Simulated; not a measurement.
# Geometry relaxation, with input and output: Si₈S (part 1 of 3)

- system: Si₈S (slab, 9 atoms in the cell)
- method: DFT PBE, scalar-relativistic, plane waves, PAW, PAW set soft_1, spin-polarised

The structure derives from a Materials Project entry. The input holds or restrains some coordinates. Forces given for the steps count only the free coordinates.

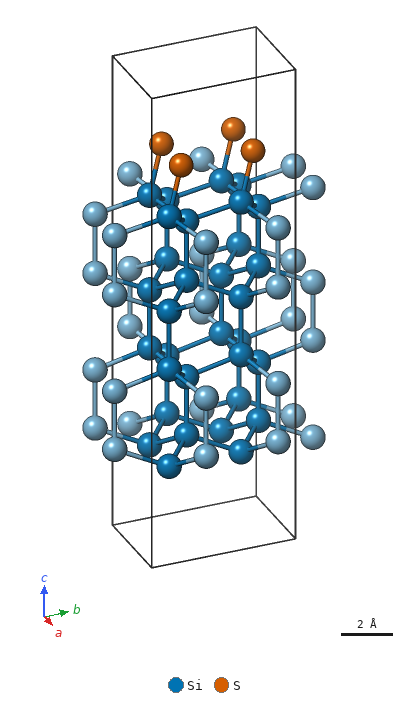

**Figure 1.** The structure as given in the input (ball-and-stick view of the 2 × 2 repeat of the cell, with the vacuum cut short, seen slightly off an axis; neighbours outside the cell are drawn fainter). An atom can appear more than once, as a periodic image. Near neighbours in the periodic cell (some may lie outside the picture): Si has 3 Si at 2.36 Å; Si has 4 Si at 2.32 to 2.43 Å; Si has 1 S at 2.11 Å and 3 Si at 2.32 Å; S has 1 Si at 2.11 Å.

Input file:
```yaml
crystal:
  lattice:
    - [3.8510821778, 0.0, 0.0]
    - [-1.9255410889, 3.3351349981, 0.0]
    - [0.0, 0.0, 25.7458743948]
  atoms:
    - { symbol: Si, position: [0.6666666667, 0.3333333333, 0.155364698] }
    - { symbol: Si, position: [0.3333333333, 0.6666666667, 0.1864797875] }
    - { symbol: Si, position: [0.3333333333, 0.6666666667, 0.2789705447] }
    - { symbol: Si, position: [0.6666666667, 0.3333333333, 0.3100856343] }
    - { symbol: Si, position: [0.6666666667, 0.3333333333, 0.4023777094] }
    - { symbol: Si, position: [0.3333333333, 0.6666666667, 0.4328816174] }
    - { symbol: Si, position: [0.3333333333, 0.6666666667, 0.5270845181] }
    - { symbol: Si, position: [0.6666666667, 0.3333333333, 0.5533264933] }
    - { symbol: S, position: [0.6666666667, 0.5, 0.631202254], spin: 2.0 }
basis:
  ecutwfc: 420
kpoints:
  mp_grid: { grid: [9, 9, 1] }
hamiltonian:
  xc: pbe
  pseudopotentials: { kind: paw, paw: { folder: soft_1 } }
scf:
  occupations: { method: gaussian, width: 0.05 }
output:
  forces: true
  eigenvalues: true
  populations: true
magnetization:
  spin_polarized: true
relax:
  adjacent_minimum: "off"
  f_tol: 0.025
  max_steps: 16
  constraints: [{ sites: [0, 1, 2, 3, 4, 5, 6, 7] }, { sites: [8], fix: xy }]
efield:
  axis: 3
  dipole_correction: true
  ramp_width: 0.04
```

Command:
```bash
dft run input.yaml --threads 1 --pin off --max-ram 3072MiB --backend cpu --events-out ev --progress --plain --runs-dir out
```

Log:
```
Engine: dft, x86_64-unknown-linux-gnu
Pseudopotentials: kind: paw
Pseudopotential: Si, paw, valence charge 4, recommended cutoff 420 eV (normal), [file]
Pseudopotential: S, paw, valence charge 6, recommended cutoff 420 eV (normal), [file]
Functional definition: PBE
  parameter kappa = 0.804
  parameter beta = 0.06672455060314922
  exchange = pbe_x(kappa = kappa, mu = beta*pi^2/3)
  correlation = pbe_c(beta = beta)
Crystal: 9 atoms, lattice volume = 330.677 Å³
Basis set: ecut = 420 eV, 6447 PW (Γ), exchange–correlation on 54×54×360 points (8 copies of the dense FFT grid, shifted against one another)
Bands: 29, of which v1, the nominal top of the filled ones, is band 19 counted from 1 (18 counted from 0)
Symmetry: 1 space group operations
k-points: 41 of 81 (time reversal used)
Non-local potential: Si, projectors of the file, l = 0: 2, l = 1: 2, l = 2: 1
Non-local potential: S, projectors of the file, l = 0: 2, l = 1: 2, l = 2: 1
PAW form: soft (Blöchl's): semilocal exchange-correlation on the pseudo side does not see the compensation charge
PAW one-centre angular grid: Si, 110 points (default); XC on 64 Gauss nodes
PAW one-centre angular grid: S, 110 points (default); XC on 64 Gauss nodes
Initial density: superposition of atomic densities (neutral atoms: chi_scale 0, normalization atom)
Starting moments: Σ|m| = 2 μB on 1 of 9 sites
Initial wavefunctions: pseudopotential atomic-orbital guess
Functional: x = pbe(κ = 0.804, μ = 0.2195149727645171), c = pbe(β = 0.06672455060314922)
SCF iter   1: F=—  HF=-5987.022563 eV  |F-HF|=—  |Δ(HF+E_count)|=         —  Δρ=2.35e-2 (↑1.81e-2 ↓2.35e-2)  dr2=1.43e1  dr2_m=4.44e-1  M=0.408 μB ∫|m|=0.625 μB  β_m=0.30  ethr=3.10e-3  p=0.000 e·Å  D=4.08e-8 V/Å  ΔV_dip=-0.00 eV  dr2_dipole=1.15e1  V_vac-E_F(+/−)=6.40/6.40 eV  ⟨swp⟩=12.3  Hψ=18676  notcnv=0  defer=3
efield: sawtooth ramp at fractional position 0.8733 (placed from the atoms, in the widest stretch of the axis that holds none; the zero of the levels goes with the place), width 0.0400; the density the first Hamiltonian is built on has a dipole p = 0.000 e·Å; the dipole correction subtracts the counter field D = 4.08e-8 V/Å, which shifts the + side's vacuum level by -0.00 eV against the − side's; the planar-averaged density in the ramp window peaks in size at 1.3e-7 e/Å³
preconditioner: auto → LDOS  [metal: Δε(μ)=0.004 eV  Ē_g=8.049 eV  σ=0.050 eV  W_gap=0.04  n_scr=32 (ndim 8)  ℏωp=12.6 eV  f_vac=0.374  D(μ)=5.88/eV (n_scr^D=14)]
spin=Collinear: LDOS preconditioning applied to the charge; magnetization (m = ρ↑ − ρ↓) channel mixes plain (no charge-response kernel on spin).
SCF iter   2: F=—  HF=-5986.843043 eV  |F-HF|=—  |Δ(HF+E_count)|=   1.80e-1  Δρ=1.87e-2 (↑1.28e-2 ↓1.87e-2)  dr2=1.66e1  dr2_m=2.66e-1  M=0.291 μB ∫|m|=0.478 μB  β_m=0.30  ethr=3.10e-3  p=-0.006 e·Å  D=-3.43e-3 V/Å  ΔV_dip=0.09 eV  dr2_dipole=1.58e1  V_vac-E_F(+/−)=6.25/6.17 eV  ⟨swp⟩=1.0  Hψ=3036  notcnv=0  defer=9  κ⁻¹=1.0e0(r=1)
SCF iter   3: F=—  HF=-5988.147386 eV  |F-HF|=—  |Δ(HF+E_count)|=    1.30e0  Δρ=2.65e-2 (↑2.16e-2 ↓2.65e-2)  dr2=3.26e1  dr2_m=1.91e-1  M=0.058 μB ∫|m|=0.271 μB  β_m=0.30  ethr=3.10e-3  p=0.033 e·Å  D=1.78e-2 V/Å  ΔV_dip=-0.46 eV  dr2_dipole=2.84e1  V_vac-E_F(+/−)=6.39/6.85 eV  ⟨swp⟩=3.2  Hψ=4351  notcnv=0  defer=9  κ⁻¹=1.5e-1(r=2)
SCF iter   4: F=—  HF=-5986.477361 eV  |F-HF|=—  |Δ(HF+E_count)|=    1.67e0  Δρ=7.86e-3 (↑3.44e-3 ↓7.86e-3)  dr2=5.79e0  dr2_m=4.72e-2  M=0.387 μB ∫|m|=0.465 μB  β_m=0.30  ethr=3.10e-3  p=-0.077 e·Å  D=-4.19e-2 V/Å  ΔV_dip=1.08 eV  dr2_dipole=6.07e0  V_vac-E_F(+/−)=6.19/5.11 eV  ⟨swp⟩=3.0  Hψ=5428  notcnv=0  defer=114  κ⁻¹=2.7e-3(r=3)
SCF iter   5: F=—  HF=-5986.465169 eV  |F-HF|=—  |Δ(HF+E_count)|=   1.22e-2  Δρ=5.86e-3 (↑2.52e-3 ↓5.86e-3)  dr2=2.96e0  dr2_m=2.18e-2  M=0.473 μB ∫|m|=0.527 μB  β_m=0.30  ethr=3.10e-3  p=-0.098 e·Å  D=-5.36e-2 V/Å  ΔV_dip=1.38 eV  dr2_dipole=2.98e0  V_vac-E_F(+/−)=6.37/4.99 eV  ⟨swp⟩=1.1  Hψ=2593  notcnv=0  defer=186  κ⁻¹=8.3e-5(r=4)
SCF iter   6: F=—  HF=-5986.443398 eV  |F-HF|=—  |Δ(HF+E_count)|=   2.18e-2  Δρ=3.54e-3 (↑1.87e-3 ↓3.54e-3)  dr2=6.04e-1  dr2_m=9.13e-3  M=0.618 μB ∫|m|=0.657 μB  β_m=0.30  ethr=3.10e-3  p=-0.116 e·Å  D=-6.33e-2 V/Å  ΔV_dip=1.63 eV  dr2_dipole=5.35e-1  V_vac-E_F(+/−)=6.51/4.88 eV  ⟨swp⟩=1.0  Hψ=2183  notcnv=0  defer=186  κ⁻¹=7.6e-5(r=5)
SCF iter   7: F=—  HF=-5986.436821 eV  |F-HF|=—  |Δ(HF+E_count)|=   6.58e-3  Δρ=1.67e-3 (↑1.60e-3 ↓1.67e-3)  dr2=1.22e-1  dr2_m=6.50e-3  M=0.788 μB ∫|m|=0.816 μB  β_m=1.00  ethr=1.59e-3  p=-0.122 e·Å  D=-6.68e-2 V/Å  ΔV_dip=1.72 eV  dr2_dipole=5.65e-2  V_vac-E_F(+/−)=6.59/4.87 eV  ⟨swp⟩=1.0  Hψ=2228  notcnv=0  defer=185  κ⁻¹=3.1e-5(r=6)
SCF iter   8: F=—  HF=-5986.476360 eV  |F-HF|=—  |Δ(HF+E_count)|=   3.95e-2  Δρ=2.37e-3 (↑2.37e-3 ↓2.15e-3)  dr2=1.26e0  dr2_m=6.82e-3  M=1.096 μB ∫|m|=1.117 μB  β_m=1.00  ethr=3.21e-4  p=-0.135 e·Å  D=-7.38e-2 V/Å  ΔV_dip=1.90 eV  dr2_dipole=1.20e0  V_vac-E_F(+/−)=6.59/4.69 eV  ⟨swp⟩=2.6  Hψ=3600  notcnv=0  defer=185  κ⁻¹=1.2e-5(r=7)
SCF iter   9: F=—  HF=-5986.497235 eV  |F-HF|=—  |Δ(HF+E_count)|=   2.09e-2  Δρ=1.70e-3 (↑1.51e-3 ↓1.70e-3)  dr2=1.02e-2  dr2_m=7.32e-3  M=1.276 μB ∫|m|=1.306 μB  β_m=0.30  ethr=3.21e-4  p=-0.122 e·Å  D=-6.70e-2 V/Å  ΔV_dip=1.72 eV  dr2_dipole=3.57e-3  V_vac-E_F(+/−)=6.39/4.67 eV  ⟨swp⟩=2.1  Hψ=2737  notcnv=0  defer=186  κ⁻¹=1.1e-5(r=8)
SCF iter  10: F=—  HF=-5986.508298 eV  |F-HF|=—  |Δ(HF+E_count)|=   1.11e-2  Δρ=1.67e-3 (↑1.27e-3 ↓1.67e-3)  dr2=7.00e-3  dr2_m=6.25e-3  M=1.307 μB ∫|m|=1.340 μB  β_m=0.30  ethr=2.67e-5  p=-0.123 e·Å  D=-6.72e-2 V/Å  ΔV_dip=1.73 eV  dr2_dipole=4.12e-3  V_vac-E_F(+/−)=6.41/4.68 eV  ⟨swp⟩=2.3  Hψ=3779  notcnv=0  defer=190  κ⁻¹=9.2e-6(r=8)
SCF iter  11: F=—  HF=-5986.517242 eV  |F-HF|=—  |Δ(HF+E_count)|=   8.94e-3  Δρ=1.24e-3 (↑1.19e-3 ↓1.24e-3)  dr2=1.39e-2  dr2_m=4.15e-3  M=1.333 μB ∫|m|=1.368 μB  β_m=0.30  ethr=1.84e-5  p=-0.130 e·Å  D=-7.11e-2 V/Å  ΔV_dip=1.83 eV  dr2_dipole=8.61e-3  V_vac-E_F(+/−)=6.47/4.64 eV  ⟨swp⟩=2.6  Hψ=3409  notcnv=0  defer=190  κ⁻¹=1.7e-6(r=8)
SCF iter  12: F=—  HF=-5986.523584 eV  |F-HF|=—  |Δ(HF+E_count)|=   6.34e-3  Δρ=1.11e-3 (↑9.82e-4 ↓1.11e-3)  dr2=7.66e-3  dr2_m=3.06e-3  M=1.346 μB ∫|m|=1.384 μB  β_m=0.30  ethr=1.84e-5  p=-0.131 e·Å  D=-7.15e-2 V/Å  ΔV_dip=1.84 eV  dr2_dipole=2.36e-3  V_vac-E_F(+/−)=6.47/4.63 eV  ⟨swp⟩=1.3  Hψ=2324  notcnv=0  defer=190  κ⁻¹=4.2e-6(r=8)
SCF iter  13: F=—  HF=-5986.529303 eV  |F-HF|=—  |Δ(HF+E_count)|=   5.72e-3  Δρ=1.15e-3 (↑6.65e-4 ↓1.15e-3)  dr2=2.31e-2  dr2_m=2.25e-3  M=1.341 μB ∫|m|=1.381 μB  β_m=0.30  ethr=1.84e-5  p=-0.124 e·Å  D=-6.81e-2 V/Å  ΔV_dip=1.75 eV  dr2_dipole=1.81e-2  V_vac-E_F(+/−)=6.44/4.68 eV  ⟨swp⟩=1.4  Hψ=2393  notcnv=0  defer=190  κ⁻¹=2.4e-6(r=8)
SCF iter  14: F=—  HF=-5986.532780 eV  |F-HF|=—  |Δ(HF+E_count)|=   3.48e-3  Δρ=1.01e-3 (↑5.36e-4 ↓1.01e-3)  dr2=2.36e-2  dr2_m=1.53e-3  M=1.341 μB ∫|m|=1.383 μB  β_m=0.30  ethr=1.84e-5  p=-0.124 e·Å  D=-6.81e-2 V/Å  ΔV_dip=1.75 eV  dr2_dipole=1.86e-2  V_vac-E_F(+/−)=6.44/4.68 eV  ⟨swp⟩=1.0  Hψ=2315  notcnv=0  defer=194  κ⁻¹=5.4e-7(r=8)
SCF iter  15: F=—  HF=-5986.533717 eV  |F-HF|=—  |Δ(HF+E_count)|=   9.36e-4  Δρ=6.33e-4 (↑6.33e-4 ↓5.74e-4)  dr2=2.16e-3  dr2_m=1.04e-3  M=1.352 μB ∫|m|=1.395 μB  β_m=1.20  ethr=1.84e-5  p=-0.130 e·Å  D=-7.11e-2 V/Å  ΔV_dip=1.83 eV  dr2_dipole=2.00e-3  V_vac-E_F(+/−)=6.45/4.62 eV  ⟨swp⟩=1.8  Hψ=2513  notcnv=0  defer=194
Mixer restart at iter 15: flushing history
spin-set hold released at iteration 15 (site moments' squared step at or under half its running peak, from the soft ceiling on): the magnetisation degrees of freedom join the quasi-Newton model from the next iteration; the mixer history was flushed
SCF iter  16: F=—  HF=-5986.538309 eV  |F-HF|=—  |Δ(HF+E_count)|=   4.59e-3  Δρ=2.72e-4 (↑2.72e-4 ↓2.52e-4)  dr2=7.55e-4  dr2_m=1.53e-4  M=1.348 μB ∫|m|=1.397 μB  β_m=0.39  ethr=5.69e-6  p=-0.129 e·Å  D=-7.06e-2 V/Å  ΔV_dip=1.82 eV  dr2_dipole=9.65e-5  V_vac-E_F(+/−)=6.46/4.64 eV  ⟨swp⟩=2.5  Hψ=4131  notcnv=0  defer=194
density mixer auto → msr1: a metal under ldos (density of states about μ 0.72 of a free-electron gas's, 32 screened modes)
SCF iter  17: F=—  HF=-5986.538563 eV  |F-HF|=—  |Δ(HF+E_count)|=   2.54e-4  Δρ=1.94e-4 (↑1.94e-4 ↓1.59e-4)  dr2=2.36e-4  dr2_m=7.38e-5  M=1.338 μB ∫|m|=1.389 μB  β_m=0.69  ethr=1.99e-6  p=-0.129 e·Å  D=-7.04e-2 V/Å  ΔV_dip=1.81 eV  dr2_dipole=5.67e-6  V_vac-E_F(+/−)=6.46/4.65 eV  ⟨swp⟩=2.2  Hψ=3771  notcnv=0  defer=194
SCF iter  18: F=—  HF=-5986.538676 eV  |F-HF|=—  |Δ(HF+E_count)|=   1.13e-4  Δρ=1.35e-4 (↑1.19e-4 ↓1.35e-4)  dr2=9.25e-5  dr2_m=4.78e-5  M=1.316 μB ∫|m|=1.367 μB  β_m=0.85  ethr=6.21e-7  p=-0.128 e·Å  D=-7.00e-2 V/Å  ΔV_dip=1.80 eV  dr2_dipole=7.14e-5  V_vac-E_F(+/−)=6.47/4.67 eV  ⟨swp⟩=2.0  Hψ=3756  notcnv=0  defer=194
SCF iter  19: F=—  HF=-5986.538776 eV  |F-HF|=—  |Δ(HF+E_count)|=   9.99e-5  Δρ=1.20e-4 (↑9.05e-5 ↓1.20e-4)  dr2=8.87e-5  dr2_m=3.30e-5  M=1.305 μB ∫|m|=1.355 μB  β_m=0.92  ethr=2.43e-7  p=-0.128 e·Å  D=-7.00e-2 V/Å  ΔV_dip=1.80 eV  dr2_dipole=6.93e-5  V_vac-E_F(+/−)=6.47/4.67 eV  ⟨swp⟩=2.0  Hψ=3800  notcnv=0  defer=194
SCF iter  20: F=—  HF=-5986.538981 eV  |F-HF|=—  |Δ(HF+E_count)|=   2.06e-4  Δρ=8.29e-5 (↑7.12e-5 ↓8.29e-5)  dr2=1.21e-4  dr2_m=1.30e-5  M=1.274 μB ∫|m|=1.321 μB  β_m=0.78  ethr=2.33e-7  p=-0.128 e·Å  D=-7.01e-2 V/Å  ΔV_dip=1.80 eV  dr2_dipole=1.70e-5  V_vac-E_F(+/−)=6.48/4.68 eV  ⟨swp⟩=3.4  Hψ=5128  notcnv=0  defer=194
SCF iter  21: F=—  HF=-5986.539053 eV  |F-HF|=—  |Δ(HF+E_count)|=   7.18e-5  Δρ=3.11e-5 (↑3.11e-5 ↓3.05e-5)  dr2=1.07e-5  dr2_m=2.21e-6  M=1.245 μB ∫|m|=1.291 μB  β_m=0.83  ethr=4.11e-8  p=-0.129 e·Å  D=-7.04e-2 V/Å  ΔV_dip=1.81 eV  dr2_dipole=1.64e-7  V_vac-E_F(+/−)=6.49/4.68 eV  ⟨swp⟩=17.9  Hψ=18037  notcnv=0
SCF iter  22: F=—  HF=-5986.539064 eV  |F-HF|=—  |Δ(HF+E_count)|=   1.08e-5  Δρ=1.90e-5 (↑1.53e-5 ↓1.90e-5)  dr2=3.31e-6  dr2_m=7.20e-7  M=1.239 μB ∫|m|=1.284 μB  β_m=0.88  ethr=2.81e-8  p=-0.129 e·Å  D=-7.04e-2 V/Å  ΔV_dip=1.81 eV  dr2_dipole=4.08e-7  V_vac-E_F(+/−)=6.49/4.68 eV  ⟨swp⟩=8.3  Hψ=11739  notcnv=0
SCF iter  23: F=—  HF=-5986.539068 eV  |F-HF|=—  |Δ(HF+E_count)|=   4.42e-6  Δρ=8.34e-6 (↑7.82e-6 ↓8.34e-6)  dr2=2.32e-6  dr2_m=1.37e-7  M=1.234 μB ∫|m|=1.279 μB  β_m=0.80  ethr=8.71e-9  p=-0.129 e·Å  D=-7.05e-2 V/Å  ΔV_dip=1.81 eV  dr2_dipole=1.26e-6  V_vac-E_F(+/−)=6.49/4.68 eV  ⟨swp⟩=7.4  Hψ=10906  notcnv=0
SCF iter  24: F=—  HF=-5986.539069 eV  |F-HF|=—  |Δ(HF+E_count)|=   3.27e-7  Δρ=5.24e-6 (↑5.24e-6 ↓5.16e-6)  dr2=3.01e-7  dr2_m=6.47e-8  M=1.233 μB ∫|m|=1.278 μB  β_m=0.75  ethr=6.12e-9  p=-0.129 e·Å  D=-7.05e-2 V/Å  ΔV_dip=1.81 eV  dr2_dipole=5.64e-12  V_vac-E_F(+/−)=6.49/4.68 eV  ⟨swp⟩=5.7  Hψ=8346  notcnv=0
SCF iter  25: F=-5986.539069 eV  HF=-5986.539069 eV  |F-HF|=1.25e-8  |Δ(HF+E_count)|=   4.42e-7  Δρ=1.23e-6 (↑1.23e-6 ↓1.12e-6)  dr2=1.61e-8  dr2_m=3.17e-9  M=1.231 μB ∫|m|=1.276 μB  ethr=7.92e-10  p=-0.129 e·Å  D=-7.05e-2 V/Å  ΔV_dip=1.81 eV  dr2_dipole=9.61e-9  V_vac-E_F(+/−)=6.49/4.68 eV  ⟨swp⟩=5.6  Hψ=8997  notcnv=0
SCF 1 converged in 25 iterations: F = -5986.539069 eV  dr2 = 1.61e-8
  greatest PAW one-centre occupation: 0.875 electrons in one spin orbital (limit 2), on the S atom at site 8 (counted from 0), in its partial waves of l = 0
relax step   1: F+E_penalty+E_count = -5986.53906912 eV  Δ(F+E_penalty+E_count) = +0.000e0 eV  max|allowed force component| = 2.193e-1 eV/Å  Δτ_max = 0.0000 Å  (25 SCF iters, dr2 threshold 1.56e-5 eV, accepted)
Initial density: handed on by an earlier stage of this run
Starting moments: Σ|m| = 2 μB on 1 of 9 sites; this step starts from the density that it was given
Initial wavefunctions: those handed on with the density
iter 1 solved again at ethr=1.84e-6 eV; its pass at ethr=3.10e-3 eV (dr2=6.97e-4 eV) is discarded
```

Timing: the PBE relaxation behind this (9 atoms in its input) took 3.6 min of wall time on one thread of Intel Xeon 6975P-C (Granite Rapids), with a peak memory of 0.98 GiB. The host was shared, so the time is rough. The program was a development build.
